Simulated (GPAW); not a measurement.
# SrO: what the settings do to the optical spectrum

How far do the settings move the optical read-outs of SrO? The cell comes from an older database entry, whose edges can differ from later determinations, mostly by under a per cent.

Main program and level: GPAW 26.7.0; DFT, PBE, plane-wave PAW (GPAW data sets), scalar-relativistic, RPA, optical limit.

The database entry behind the starting cell differs from later determinations by our own check (about 0.5 % short), so it need not match the best structure at ambient conditions.

### Step 1. The structure

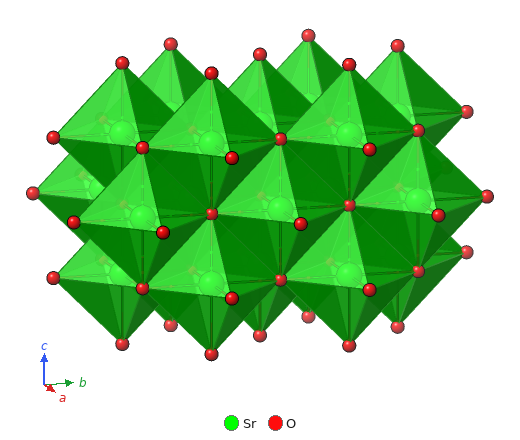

The cell as given, slightly off an axis (strontium green, oxygen red). 1×2×1 cells are drawn. This picture shows the conventional cell, with its axes. Some periodic images of atoms are drawn too.

### Step 2. Ground state

First the ground state: is it a metal or has it a gap?

This step: DFT, PBE, plane-wave PAW (GPAW data sets), scalar-relativistic, ground state (GPAW 26.7.0).

Contents of gs.py:

```python
from ase import Atoms
from ase.dft.bandgap import bandgap
from gpaw import GPAW, PW, FermiDirac

atoms = Atoms(['Sr', 'O'],
              cell=[[0.000000000000, 2.566300000000, 2.566300000000],
                    [2.566300000000, 0.000000000000, 2.566300000000],
                    [2.566300000000, 2.566300000000, 0.000000000000]],
              scaled_positions=[[0.500000000000, 0.500000000000, 0.500000000000],
                                [0.000000000000, 0.000000000000, 0.000000000000]],
              pbc=[True, True, True])
atoms.calc = GPAW(mode=PW(500), xc='PBE', kpts={'size': (8, 8, 8), 'gamma': True},
                  occupations=FermiDirac(0.05), maxiter=150, txt='gs.txt')
print('energy (eV)', atoms.get_potential_energy())
print('Fermi level (eV)', atoms.calc.get_fermi_level())
print('valence electrons', atoms.calc.get_number_of_electrons())
print('gap (eV)', bandgap(atoms.calc, output=None)[0])
print('direct gap (eV)', bandgap(atoms.calc, direct=True, output=None)[0])
atoms.calc.write('gs.gpw')
```

On the command line:

```bash
> OMP_NUM_THREADS=1 python gs.py
```

Numbers of over 12 decimals in the logs are rounded to 6 here.

The program printed:

```text
__  _  _
 | _ |_)|_||  |
 |__||  | ||/\| - 26.7.0

Versions:
  Python: 3.12.14
  ASE:    3.29.0
  Numpy:  2.5.5
  Scipy:  1.18.1
  Libxc:  7.0.0

Input parameters:
  mode=PW(ecut=500.0),
  kpts=MonkhorstPack(size=(8, 8, 8), gamma=True),
  maxiter=150,
  occupations=Occupations(name='fermi-dirac', width=0.05, fixmagmom=False),
  xc=XC(name='PBE')

Diagonalizing LCAO Hamiltonian
Converting LCAO to pw mode

[...]
|          7 |         5.152 |     2.000 |
|          8 |         9.197 |     0.000 |

Gap: 3.362 eV
Transition (v -> c):
  (s=0, k=0, n=7, [0.00, 0.00, 0.00]) -> (s=0, k=24, n=8, [0.50, 0.50, 0.00])
Direct/indirect transitions are different
Direct gap: 3.424 eV
Transition at: (s=0, k=24, n=7, [0.50, 0.50, 0.00])

--- standard output ---
energy (eV) -11.865147
Fermi level (eV) 6.178363
valence electrons 16.0
gap (eV) 3.361679
direct gap (eV) 3.424002
[key lines of the parts left out:]
Converged in 10 steps
Free energy:     -11.865147
dipole moment: (-14.455467, -14.455467, -14.455467)  # |e|*Ang
```

Wall time 4.6 s (1 thread of Arm Neoverse V2, shared host); peak memory 0.13 GiB.

Numbers from this step:

| Property | Result |
| --- | --- |
| energy | -11.87 eV |
| Fermi energy | 6.178 eV |
| gap on the k-mesh | 3.362 eV |
| direct gap on the mesh | 3.424 eV |
| electrons | 16 |

There is a gap, 3.36 eV on this mesh (points off the mesh can give less), so no carriers' term is needed.

### Step 3. Bands for the response

The response needs many more empty bands than the density does.

This step: DFT, PBE, plane-wave PAW (GPAW data sets), scalar-relativistic, bands at fixed density (GPAW 26.7.0).

Contents of nscf.py:

```python
from ase.dft.bandgap import bandgap
from gpaw import GPAW, FermiDirac

calc = GPAW('gs.gpw').fixed_density(kpts={'size': (12, 12, 12), 'gamma': True}, nbands=41, convergence={'bands': 35},
                                    occupations=FermiDirac(0.001), txt='nscf.txt')
print('gap (eV)', bandgap(calc, output=None)[0])
print('direct gap (eV)', bandgap(calc, direct=True, output=None)[0])
print('top band over the Fermi level (eV)', min(calc.get_eigenvalues(kpt=k)[34] for k in range(len(calc.get_ibz_k_points()))) - calc.get_fermi_level())
calc.write('full.gpw', mode='all')
```

On the command line:

```bash
> OMP_NUM_THREADS=1 python nscf.py
```

The program printed:

```text
Diagonalizing LCAO Hamiltonian
Converting LCAO to pw mode
convergence criteria:
- Maximum integral of absolute [eigenst]ate change: 4e-08 eV^2 / valence electron
maximum number of iterations: 150

SCF iterations
|iter     |      energy | eigst |  dens |
|iter:   1||             | +3.71 |       |
|iter:   2||             | +2.22 |       |
|iter:   3||             | +1.06 |       |
[...]
|iter:  11||             | -6.16 |       |
|iter:  12||             | -6.70 |       |
|iter:  13||             | -7.42c|       |
SCF steps: 13
  __  _  _
 | _ |_)|_||  |
 |__||  | ||/\| - 26.7.0

Versions:
  Python: 3.12.14
  ASE:    3.29.0
  Numpy:  2.5.5
  Scipy:  1.18.1
  Libxc:  7.0.0

Input parameters:
  mode=PW(ecut=500.0),
  convergence={'bands': 35},
  gpts=array([20, 20, 20]),
  kpts=MonkhorstPack(size=(12, 12, 12), gamma=True),
  maxiter=150,
  nbands=41,
  occupations=Occupations(name='fermi-dirac', width=0.001, fixmagmom=False),
  parallel={},
  xc=XC(name='PBE')

--- standard output ---
gap (eV) 3.361666
direct gap (eV) 3.423989
top band over the Fermi level (eV) 40.933439
```

It took 45 s on 1 thread; peak memory 0.19 GiB.

### Step 4. Dielectric function, RPA

Local fields let the induced charge screen the field inside the cell, which as a rule lowers ε, most along directions where the density is uneven.

This step: DFT, PBE, plane-wave PAW (GPAW data sets), scalar-relativistic, RPA, optical limit (GPAW 26.7.0).

Contents of df.py:

```python
from gpaw.response.df import DielectricFunction

df = DielectricFunction('full.gpw', frequencies={'type': 'nonlinear', 'domega0': 0.03, 'omega2': 8},
                        ecut=50,
                        eta=0.15,
                        nbands=35,
                        txt='df.txt')
for direction in ['x']:
    df.get_dielectric_function(xc='RPA', direction=direction, filename=f'df_{direction}.csv')
```

On the command line:

```bash
> OMP_NUM_THREADS=1 python df.py
```

The program printed:

```text
Using integrator: PointIntegrator
NonLinearFrequencyDescriptor(from 0.000 to 79.533 eV, 519 points)
Nonperiodic BCs:  [False False False]
Using integrator: PointIntegrator
NonLinearFrequencyDescriptor(from 0.000 to 79.533 eV, 519 points)
Nonperiodic BCs:  [False False False]

Calculating chi0 body with:
    Ground state adapter containing:
    Number of spins: 1
    Number of kpoints: 1728
    Number of irreducible kpoints: 72
    Number of completely occupied states: 8
    Number of partially occupied states: 8

    Linear response parametrization:
    q_c: [0.0, 0.0, 0.0]
[...]
Calculating chi0 optical extensions with:
    Ground state adapter containing:
    Number of spins: 1
    Number of kpoints: 1728
    Number of irreducible kpoints: 72
    Number of completely occupied states: 8
    Number of partially occupied states: 8

    Linear response parametrization:
    Number of frequency points: 519
    Planewave cutoff: 50.0
    Number of bands: 35
    Number of planewaves: 27
    Broadening (eta): 0.15
Integrating chi0 head and wings.

Symmetries of q_c:
    Direct symmetries (Uq -> q): 48
    Indirect symmetries (TUq -> q): 0
In total 48 allowed symmetries.

72 groups of equivalent kpoints. 95.833333% reduction.

Integral kind: spectral function wings
```

Run time: 6.4 s. Hardware: 1 thread; peak memory 0.22 GiB.

Read-outs, printed or worked out from the files:

```
electronic dielectric constant ε∞, mean over x, y and z (by symmetry where fewer were run) : 3.581
main peak of Im epsilon, first axis                                                        : 9.378 eV
```

The Im ε, E ∥ x has structure finer than the step of the table below, so its rows give means over 1 eV, whole bins alone (the curve runs from 0 to 14.0 eV). Peaks (eV: height): 7.6: 3.63, 9.3: 4.87, 13.4: 1.60.

Values under the direct gap are tails of Lorentzian lines. Table of Im ε, E ∥ x by photon energy; means over each step:

| photon energy (eV) | Im ε, E ∥ x |
| --- | --- |
| 1 | 0.0152 |
| 2 | 0.0394 |
| 3 | 0.155 |
| 4 | 1.02 |
| 5 | 1.84 |
| 6 | 2.37 |
| 7 | 2.99 |
| 8 | 3.37 |
| 9 | 3.59 |
| 10 | 3.55 |
| 11 | 2.27 |
| 12 | 1.24 |
| 13 | 0.965 |

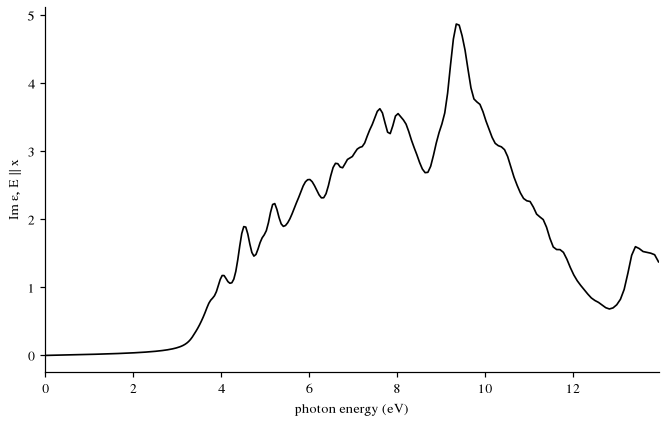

Im ε, E ∥ x, plotted against photon energy.

### Step 5. Scissors of 0.4 eV

The gap is opened by hand; the transitions move up and the static response falls.

Edit df.py of step 4 so:

```diff
@@ -6,2 +6,3 @@
                         nbands=35,
+                        eshift=0.4,
                         txt='df.txt')
```

On the command line:

```bash
> OMP_NUM_THREADS=1 python df.py
```

The program printed:

```text
Using integrator: PointIntegrator
NonLinearFrequencyDescriptor(from 0.000 to 79.533 eV, 519 points)
Nonperiodic BCs:  [False False False]
Using integrator: PointIntegrator
NonLinearFrequencyDescriptor(from 0.000 to 79.533 eV, 519 points)
Nonperiodic BCs:  [False False False]

Calculating chi0 body with:
    Ground state adapter containing:
    Number of spins: 1
    Number of kpoints: 1728
    Number of irreducible kpoints: 72
    Number of completely occupied states: 8
    Number of partially occupied states: 8

    Linear response parametrization:
    q_c: [0.0, 0.0, 0.0]
[...]
Calculating chi0 optical extensions with:
    Ground state adapter containing:
    Number of spins: 1
    Number of kpoints: 1728
    Number of irreducible kpoints: 72
    Number of completely occupied states: 8
    Number of partially occupied states: 8

    Linear response parametrization:
    Number of frequency points: 519
    Planewave cutoff: 50.0
    Number of bands: 35
    Number of planewaves: 27
    Broadening (eta): 0.15
Integrating chi0 head and wings.

Symmetries of q_c:
    Direct symmetries (Uq -> q): 48
    Indirect symmetries (TUq -> q): 0
In total 48 allowed symmetries.

72 groups of equivalent kpoints. 95.833333% reduction.

Integral kind: spectral function wings
```

The job ended after 6.3 s (1 thread; peak memory 0.22 GiB).

Numbers from this step:

```
electronic dielectric constant ε∞, mean over x, y and z (by symmetry where fewer were run) : 3.466
main peak of Im epsilon, first axis                                                        : 9.778 eV
```

The runs together. The Im ε by photon energy; read off at these points:

| photon energy (eV) | base run | scissors of 0.4 eV |
| --- | --- | --- |
| 0.00 | 0 | 0 |
| 0.50 | 0.00707 | 0.00579 |
| 1.00 | 0.0149 | 0.0121 |
| 1.50 | 0.0245 | 0.0195 |
| 2.00 | 0.0379 | 0.0292 |
| 2.50 | 0.0603 | 0.0435 |
| 3.00 | 0.114 | 0.0688 |
| 3.50 | 0.438 | 0.139 |
| 4.00 | 1.14 | 0.578 |
| 4.50 | 1.86 | 1.15 |
| 5.00 | 1.80 | 1.80 |
| 5.50 | 1.94 | 2.03 |
| 6.00 | 2.59 | 2.06 |
| 6.50 | 2.65 | 2.53 |
| 7.00 | 2.94 | 2.81 |
| 7.50 | 3.50 | 3.04 |
| 7.61 | 3.63 | 3.07 |
| 8.00 | 3.54 | 3.62 |
| 8.50 | 2.87 | 3.51 |
| 9.00 | 3.36 | 2.72 |
| 9.35 | 4.87 | 3.26 |
| 9.50 | 4.65 | 3.63 |
| 9.75 | 3.78 | 4.87 |
| 10.00 | 3.50 | 4.29 |
| 10.50 | 2.95 | 3.33 |
| 11.00 | 2.27 | 2.75 |
| 11.50 | 1.69 | 2.19 |
| 12.00 | 1.22 | 1.57 |
| 12.50 | 0.809 | 1.10 |
| 13.00 | 0.745 | 0.775 |
| 13.43 | 1.60 | 0.771 |
| 13.50 | 1.58 | 0.853 |

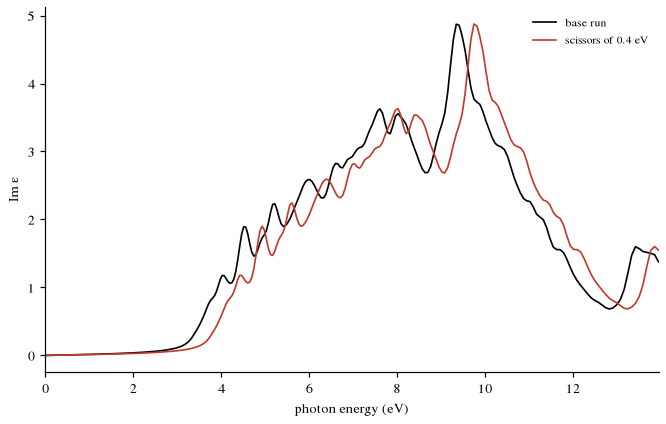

Im ε, plotted against photon energy.

ε∞ goes from 3.58 to 3.47 and the main peak goes from 9.38 to 9.78 eV, at about the same cost with the bands' step included (this step alone took 6.3 s, against 6.4 s).

### Step 6. Scissors of 0.8 eV

Edit df.py of step 5 so:

```diff
@@ -6,3 +6,3 @@
                         nbands=35,
-                        eshift=0.4,
+                        eshift=0.8,
                         txt='df.txt')
```

On the command line:

```bash
> OMP_NUM_THREADS=1 python df.py
```

The program printed:

```text
Using integrator: PointIntegrator
NonLinearFrequencyDescriptor(from 0.000 to 79.533 eV, 519 points)
Nonperiodic BCs:  [False False False]
Using integrator: PointIntegrator
NonLinearFrequencyDescriptor(from 0.000 to 79.533 eV, 519 points)
Nonperiodic BCs:  [False False False]

Calculating chi0 body with:
    Ground state adapter containing:
    Number of spins: 1
    Number of kpoints: 1728
    Number of irreducible kpoints: 72
    Number of completely occupied states: 8
    Number of partially occupied states: 8

    Linear response parametrization:
    q_c: [0.0, 0.0, 0.0]
[...]
Calculating chi0 optical extensions with:
    Ground state adapter containing:
    Number of spins: 1
    Number of kpoints: 1728
    Number of irreducible kpoints: 72
    Number of completely occupied states: 8
    Number of partially occupied states: 8

    Linear response parametrization:
    Number of frequency points: 519
    Planewave cutoff: 50.0
    Number of bands: 35
    Number of planewaves: 27
    Broadening (eta): 0.15
Integrating chi0 head and wings.

Symmetries of q_c:
    Direct symmetries (Uq -> q): 48
    Indirect symmetries (TUq -> q): 0
In total 48 allowed symmetries.

72 groups of equivalent kpoints. 95.833333% reduction.

Integral kind: spectral function wings
```

Elapsed: 6.3 s, on 1 thread; peak memory 0.22 GiB.

Numbers from this step:

- electronic dielectric constant ε∞, mean over x, y and z (by symmetry where fewer were run): 3.364
- main peak of Im epsilon, first axis: 10.18 eV

The Im ε has structure finer than the step of the table below, so its rows give means over 1 eV, whole bins alone (the curve runs from 0 to 14.0 eV). Peaks (eV: height): base run 7.6: 3.63, 9.3: 4.87, 13.4: 1.60; scissors of 0.8 eV 8.4: 3.63, 10.2: 4.90.

The runs together. Table of Im ε by photon energy; means over each step:

| photon energy (eV) | base run | scissors of 0.8 eV |
| --- | --- | --- |
| 1 | 0.0152 | 0.0101 |
| 2 | 0.0394 | 0.0238 |
| 3 | 0.155 | 0.0511 |
| 4 | 1.02 | 0.260 |
| 5 | 1.84 | 1.27 |
| 6 | 2.37 | 1.91 |
| 7 | 2.99 | 2.52 |
| 8 | 3.37 | 3.16 |
| 9 | 3.59 | 3.21 |
| 10 | 3.55 | 3.90 |
| 11 | 2.27 | 3.25 |
| 12 | 1.24 | 2.05 |
| 13 | 0.965 | 1.07 |

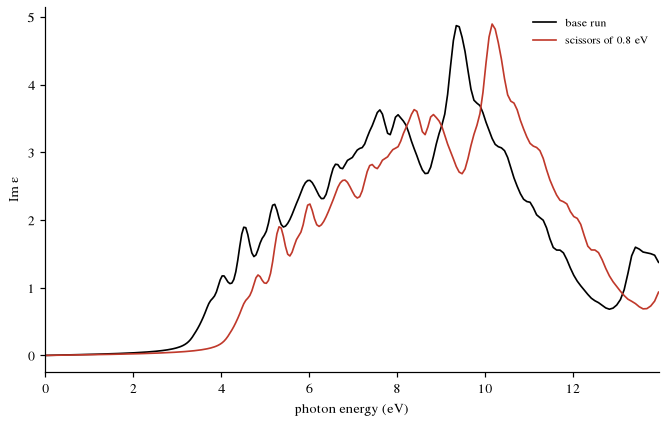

Im ε against photon energy.

ε∞ goes from 3.58 to 3.36 and the main peak goes from 9.38 to 10.2 eV, at about the same cost with the bands' step included (this step alone took 6.3 s, against 6.4 s).

### Step 7. Scissors of 1.2 eV

Edit df.py of step 6 so:

```diff
@@ -6,3 +6,3 @@
                         nbands=35,
-                        eshift=0.8,
+                        eshift=1.2,
                         txt='df.txt')
```

On the command line:

```bash
> OMP_NUM_THREADS=1 python df.py
```

The program printed:

```text
Using integrator: PointIntegrator
NonLinearFrequencyDescriptor(from 0.000 to 79.533 eV, 519 points)
Nonperiodic BCs:  [False False False]
Using integrator: PointIntegrator
NonLinearFrequencyDescriptor(from 0.000 to 79.533 eV, 519 points)
Nonperiodic BCs:  [False False False]

Calculating chi0 body with:
    Ground state adapter containing:
    Number of spins: 1
    Number of kpoints: 1728
    Number of irreducible kpoints: 72
    Number of completely occupied states: 8
    Number of partially occupied states: 8

    Linear response parametrization:
    q_c: [0.0, 0.0, 0.0]
[...]
Calculating chi0 optical extensions with:
    Ground state adapter containing:
    Number of spins: 1
    Number of kpoints: 1728
    Number of irreducible kpoints: 72
    Number of completely occupied states: 8
    Number of partially occupied states: 8

    Linear response parametrization:
    Number of frequency points: 519
    Planewave cutoff: 50.0
    Number of bands: 35
    Number of planewaves: 27
    Broadening (eta): 0.15
Integrating chi0 head and wings.

Symmetries of q_c:
    Direct symmetries (Uq -> q): 48
    Indirect symmetries (TUq -> q): 0
In total 48 allowed symmetries.

72 groups of equivalent kpoints. 95.833333% reduction.

Integral kind: spectral function wings
```

Wall time 6.3 s (1 thread); peak memory 0.22 GiB.

Read-outs, printed or worked out from the files:

| Quantity | Value |
| --- | --- |
| electronic dielectric constant ε∞, mean over x, y and z (by symmetry where fewer were run) | 3.271 |
| main peak of Im epsilon, first axis | 10.59 eV |

The Im ε has structure finer than the step of the table below, so its rows give means over 1 eV, whole bins alone (the curve runs from 0 to 14.0 eV). Peaks (eV: height): base run 7.6: 3.63, 9.3: 4.87, 13.4: 1.60; scissors of 1.2 eV 8.8: 3.63, 10.6: 4.92.

The runs together. Table of Im ε by photon energy; means over each step:

| photon energy (eV) | base run | scissors of 1.2 eV |
| --- | --- | --- |
| 1 | 0.0152 | 0.00850 |
| 2 | 0.0394 | 0.0194 |
| 3 | 0.155 | 0.0384 |
| 4 | 1.02 | 0.104 |
| 5 | 1.84 | 0.796 |
| 6 | 2.37 | 1.76 |
| 7 | 2.99 | 2.28 |
| 8 | 3.37 | 2.82 |
| 9 | 3.59 | 3.44 |
| 10 | 3.55 | 3.25 |
| 11 | 2.27 | 3.91 |
| 12 | 1.24 | 2.52 |
| 13 | 0.965 | 1.44 |

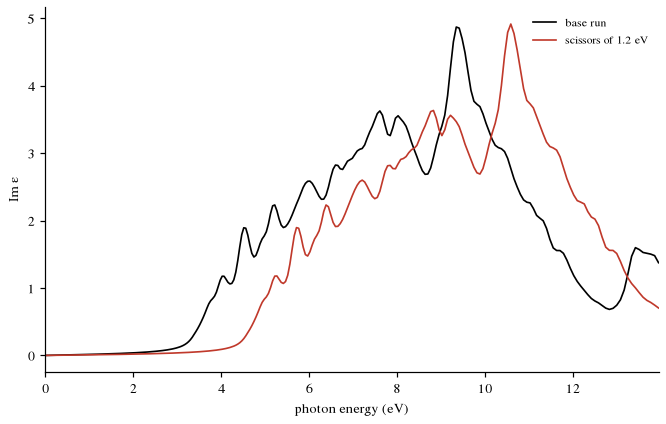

Im ε against photon energy.

ε∞ goes from 3.58 to 3.27 and the main peak goes from 9.38 to 10.6 eV, at about the same cost with the bands' step included (this step alone took 6.3 s, against 6.4 s).

### Step 8. Scissors of 1.6 eV

A scissors shift moves all empty bands up rigidly, as a cheap stand-in for the quasiparticle correction.

Edit df.py of step 7 so:

```diff
@@ -6,3 +6,3 @@
                         nbands=35,
-                        eshift=1.2,
+                        eshift=1.6,
                         txt='df.txt')
```

On the command line:

```bash
> OMP_NUM_THREADS=1 python df.py
```

The program printed:

```text
Using integrator: PointIntegrator
NonLinearFrequencyDescriptor(from 0.000 to 79.533 eV, 519 points)
Nonperiodic BCs:  [False False False]
Using integrator: PointIntegrator
NonLinearFrequencyDescriptor(from 0.000 to 79.533 eV, 519 points)
Nonperiodic BCs:  [False False False]

Calculating chi0 body with:
    Ground state adapter containing:
    Number of spins: 1
    Number of kpoints: 1728
    Number of irreducible kpoints: 72
    Number of completely occupied states: 8
    Number of partially occupied states: 8

    Linear response parametrization:
    q_c: [0.0, 0.0, 0.0]
[...]
Calculating chi0 optical extensions with:
    Ground state adapter containing:
    Number of spins: 1
    Number of kpoints: 1728
    Number of irreducible kpoints: 72
    Number of completely occupied states: 8
    Number of partially occupied states: 8

    Linear response parametrization:
    Number of frequency points: 519
    Planewave cutoff: 50.0
    Number of bands: 35
    Number of planewaves: 27
    Broadening (eta): 0.15
Integrating chi0 head and wings.

Symmetries of q_c:
    Direct symmetries (Uq -> q): 48
    Indirect symmetries (TUq -> q): 0
In total 48 allowed symmetries.

72 groups of equivalent kpoints. 95.833333% reduction.

Integral kind: spectral function wings
```

Wall time 6.4 s (1 thread); peak memory 0.22 GiB.

This step gave:

- electronic dielectric constant ε∞, mean over x, y and z (by symmetry where fewer were run): 3.188
- main peak of Im epsilon, first axis: 10.98 eV

The Im ε has structure finer than the step of the table below, so its rows give means over 1 eV, whole bins alone (the curve runs from 0 to 14.0 eV). Peaks (eV: height): base run 7.6: 3.63, 9.3: 4.87, 13.4: 1.60; scissors of 1.6 eV 9.2: 3.63, 11.0: 4.88.

The runs together. Im ε against photon energy; means over each step:

| photon energy (eV) | base run | scissors of 1.6 eV |
| --- | --- | --- |
| 1 | 0.0152 | 0.00724 |
| 2 | 0.0394 | 0.0162 |
| 3 | 0.155 | 0.0304 |
| 4 | 1.02 | 0.0639 |
| 5 | 1.84 | 0.415 |
| 6 | 2.37 | 1.41 |
| 7 | 2.99 | 2.08 |
| 8 | 3.37 | 2.61 |
| 9 | 3.59 | 3.27 |
| 10 | 3.55 | 3.12 |
| 11 | 2.27 | 4.08 |
| 12 | 1.24 | 2.99 |
| 13 | 0.965 | 1.86 |

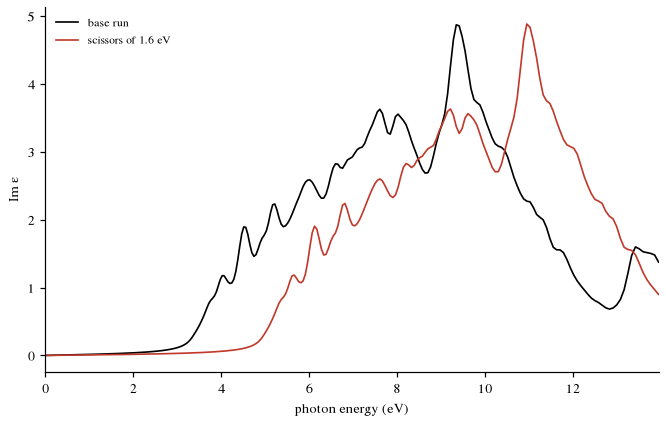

Im ε, plotted against photon energy.

ε∞ goes from 3.58 to 3.19 and the main peak goes from 9.38 to 11.0 eV, at about the same cost with the bands' step included (this step alone took 6.4 s, against 6.4 s).

(Continued in part 2 of 2.)

[Machine, clock and banner lines and Python warnings are left out of the logs.]

[Logs are printed without paths, hosts, clocks, repeated set-up lines and the standing remarks that a program may print on its own settings, such as how far it seeks lower states.]

[Hosts, paths, dates, database ids (printed as entryN), source tags and the programs' standing remarks are cut or masked in the printed files.]
